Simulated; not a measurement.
**Single-point calculation, with input and output: K**

- system: K (3 atoms in the cell)
- method: DFT PBEsol, scalar-relativistic, plane waves, PAW, no spin polarisation

The structure derives from a Materials Project entry.

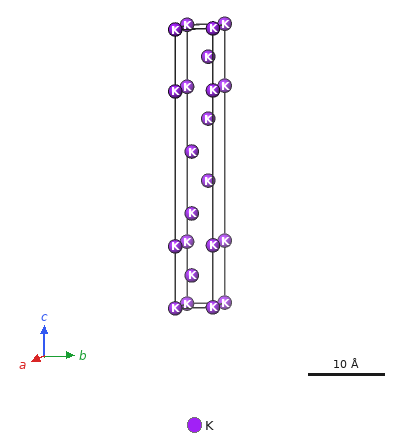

**Figure 1.** The structure as given in the input (spheres-only view of the cell 3 times as large as that of the calculation, set on its symmetry axes, seen slightly off an axis).

The input
```yaml
crystal:
  lattice:
    - [-2.5431696045, 4.4048989672, 0.0]
    - [-5.086339209, 0.0, 0.0]
    - [-2.5431696045, 1.4682996557, 12.3678291827]
  atoms:
    - { symbol: K, position: [0.0, 0.0, 0.0] }
    - { symbol: K, position: [0.22225839, 0.22225839, 0.33322483] }
    - { symbol: K, position: [0.77774161, 0.77774161, 0.66677517] }
basis:
  ecutwfc: 420
  fft_grid_basis: typed
kpoints:
  mp_grid: { grid: [9, 9, 8] }
hamiltonian:
  xc: pbesol
  pseudopotentials: { kind: paw }
scf:
  occupations: { method: gaussian, width: 0.05 }
output:
  forces: true
  stress: true
  eigenvalues: true
  bader: true
  write_density: true
  volumetric_format: npy
  elf: true
```

Machine: 1 thread of Arm Neoverse N1, 98 GiB of memory available, shared host.

Run as:
```bash
dft run input.yaml --threads 1 --pin off --max-ram 2560MiB --backend cpu --events-out ev --progress --plain --runs-dir out
```

The program's output
```
Warning: crystal.symmetry: narrowed to the stabiliser of the k-point mesh — unitary ops 12 → 4; excluded 8 operations that carry a point of the 9×9×8 mesh (shift [0, 0, 0]) off the mesh (the run samples exactly the mesh kpoints.mp_grid names, as under crystal.symmetry.detect: false, and its converged state has the mesh's symmetry, not the crystal's; ε∞, the Born charges and the force constants of a linear response (`dielectric:` by the response, `phonons.method: dfpt`) are averaged over those of the crystal's operations that the state keeps within a tolerance, where `mesh_tensors`, `unaveraged_element` or `gamma_mean_max_change_ev_ang2` stands beside them; a row that `dielectric.field_direction` solves alone is averaged likewise, with nothing beside; a Γ-centred mesh of equal divisions is mapped onto itself by every operation and keeps the whole group, as does a half-shifted one under kpoints.further_shifts: images)
Engine: dft, aarch64-unknown-linux-gnu
Pseudopotentials: kind: paw
Pseudopotential: K, paw, valence charge 9, recommended cutoff 420 eV (normal), K.paw
Functional definition: PBEsol
  exchange = pbesol_x
  correlation = pbesol_c
Crystal: 3 atoms, lattice volume = 277.099 Å³
Basis set: ecut = 420 eV, 5435 PW (Γ), exchange–correlation on 72×72×180 points (8 copies of the dense FFT grid, shifted against one another)
Bands: 18, of which v1, the nominal top of the filled ones, is band 14 counted from 1 (13 counted from 0)
Symmetry: 4 space group operations
k-points: 185 of 648
Non-local potential: K, projectors of the file, l = 0: 3, l = 1: 2, l = 2: 2
PAW form: soft (Blöchl's): semilocal exchange-correlation on the pseudo side does not see the compensation charge
PAW frozen core: K, regenerated for the run's functional, and the local potential with it (the file was generated under x = pbe(κ = 0.804, μ = 0.2195149727645171), c = pbe(β = 0.06672455060314922))
PAW one-centre angular grid: K, 110 points (default); XC on 64 Gauss nodes
Initial density: superposition of atomic densities (neutral atoms: chi_scale 0, normalization atom), corrected by the library's trained network
Initial wavefunctions: pseudopotential atomic-orbital guess
Functional: x = pbesol(κ = 0.804, μ = 0.12345679012345678), c = pbesol(β = 0.046)
SCF iter   1: F=—  HF=-4547.939860 eV  |F-HF|=—  |Δ(HF+E_count)|=         —  Δρ=9.66e-4  dr2=1.60e-3  ethr=1.77e-3  ⟨swp⟩=6.2  Hψ=18434  notcnv=0
preconditioner: auto → Kerker (q_TF=auto, 1.851 Å⁻¹)  [metal: Δε(μ)=0.013 eV  Ē_g=2.072 eV  σ=0.050 eV  W_gap=0.14  n_scr=30 (ndim 8)  ℏωp=3.9 eV  f_vac=0.000  D(μ)=3.27/eV (n_scr^D=10)]
SCF iter   2: F=—  HF=-4547.940230 eV  |F-HF|=—  |Δ(HF+E_count)|=   3.71e-4  Δρ=4.80e-4  dr2=5.09e-4  ethr=5.92e-6  ⟨swp⟩=2.8  Hψ=7628  notcnv=0
SCF iter   3: F=—  HF=-4547.940340 eV  |F-HF|=—  |Δ(HF+E_count)|=   1.09e-4  Δρ=9.36e-5  dr2=9.23e-5  ethr=1.89e-6  ⟨swp⟩=2.8  Hψ=5594  notcnv=0
SCF iter   4: F=—  HF=-4547.940303 eV  |F-HF|=—  |Δ(HF+E_count)|=   3.69e-5  Δρ=3.39e-5  dr2=7.89e-6  ethr=3.42e-7  ⟨swp⟩=1.0  Hψ=3271  notcnv=0
SCF iter   5: F=—  HF=-4547.940304 eV  |F-HF|=—  |Δ(HF+E_count)|=   1.77e-6  Δρ=6.65e-6  dr2=2.59e-7  ethr=2.92e-8  ⟨swp⟩=1.2  Hψ=3363  notcnv=0
SCF iter   6: F=-4547.940305 eV  HF=-4547.940305 eV  |F-HF|=6.27e-9  |Δ(HF+E_count)|=   8.54e-8  Δρ=2.31e-6  dr2=2.72e-8  ethr=3.70e-10  ⟨swp⟩=7.4  Hψ=15021  notcnv=0
SCF 1 converged in 6 iterations: F = -4547.940305 eV  dr2 = 2.72e-8
  greatest PAW one-centre occupation: 0.987 electrons in one spin orbital (limit 2), on the K atom at site 0 (counted from 0), in its partial waves of l = 0
SCF converged after 6 iterations
Free energy (F): -4547.940305 eV
Harris-Foulkes:  -4547.940305 eV  (|F-HF|=6.27e-9)
Internal energy: -4547.936220 eV  (E = F + TS)
E sigma→0 (E₀):  -4547.938262 eV
Entropy (-TS):   -0.004085 eV (-1.362 meV/atom)
Fermi energy:    0.941499 eV
--- Per-component energies (eV) ---
  E_band       = -453.230167
  E_kinetic    = 754.322619
  E_local      = -2414.306771  (includes V_loc(G=0)·N_el)
  E_nonlocal   = 41.067895
  E_hartree    = 868.679354
  E_xc         = -394.899148
  E_vxc        = -483.629908  (∫ρ·V_xc dr)
  E_paw        = -2285.280872  (= ΣΔE_a)
  E_vpaw       = -88.038557  (= ΣTr[D̂ρ^β])
  E_aug_tail   = -0.000010  (compensation charges beyond the density's cutoff)
  E_ewald      = -1117.842942
  E_core_change = 0.323655  (= ΣΔE_core)
  E_smearing   = -0.004085  (= −TS)
  E_closure    = -0.000000  (closes the sum)
  Σ components = -4547.940305   (vs F -4547.940305, Δ=0.00e0)
--- Forces (eV/Å), atoms counted from 1 ---
  atom   1  K     -0.00000000     0.00000000     0.00000000
  atom   2  K     -0.00000181     0.00000104     0.00083425
  atom   3  K      0.00000181    -0.00000104    -0.00083425
  max |Σ_I F_I| component: 1.08e-19 eV/Å
--- Stress (GPa, compression-positive) ---
       -0.620180      -0.002159       0.006173
       -0.002159      -0.622674      -0.003564
        0.006173      -0.003564      -0.538042
  P = ⅓ Tr σ = -0.5936 GPa (-5.936 kbar)
--- Band table (eV; the first three rows and the last of 185) ---
  k-point 0: bands = ["-31.2586", "-31.2578", "-31.2576", "-14.8023", "-14.8021", "-14.7841", "-14.7840", "-14.7840", "-14.7840", "-14.7807", "-14.7807", "-14.7803", "-0.9478", "0.1109", "0.1116", "2.7626", "2.7643", "4.7253"]
  k-point 1: bands = ["-31.2586", "-31.2579", "-31.2576", "-14.8052", "-14.7987", "-14.7845", "-14.7845", "-14.7835", "-14.7835", "-14.7808", "-14.7808", "-14.7808", "-0.9305", "-0.1290", "0.3774", "2.3939", "3.1321", "4.7242"]
  k-point 2: bands = ["-31.2586", "-31.2580", "-31.2575", "-14.8075", "-14.7949", "-14.7848", "-14.7848", "-14.7829", "-14.7829", "-14.7823", "-14.7810", "-14.7810", "-0.8790", "-0.3411", "0.6667", "2.0289", "3.4937", "4.6751"]
  k-point 184: bands = ["-31.2575", "-31.2572", "-31.2570", "-14.8075", "-14.8052", "-14.8037", "-14.7941", "-14.7926", "-14.7900", "-14.7889", "-14.7866", "-14.7864", "1.1049", "1.2074", "1.6998", "1.8017", "2.2462", "2.3368"]
--- Bader charges: 3 sites ---
  site symbol  charge [e]  shift [e]
     0      K      0.0049     0.0000
     1      K     -0.0024     0.0000
     2      K     -0.0024     0.0000
  estimated error of the sums over rays = 5.9e-5 e
```

Results in brief

```csv
quantity,value
outcome,converged
space group (tolerance 0.01 Å),R-3m (166)
electrons treated,27
free energy,−4547.9403 eV
Fermi energy,0.941 eV
gap on the k-point mesh,none (metallic)
pressure,−0.59 GPa
largest force (length of the vector),0.001 eV/Å
wall time,1.8 min
peak memory,0.9 GiB
```

Remarks

The program warns: the k-point mesh lowers the symmetry that the run can use.
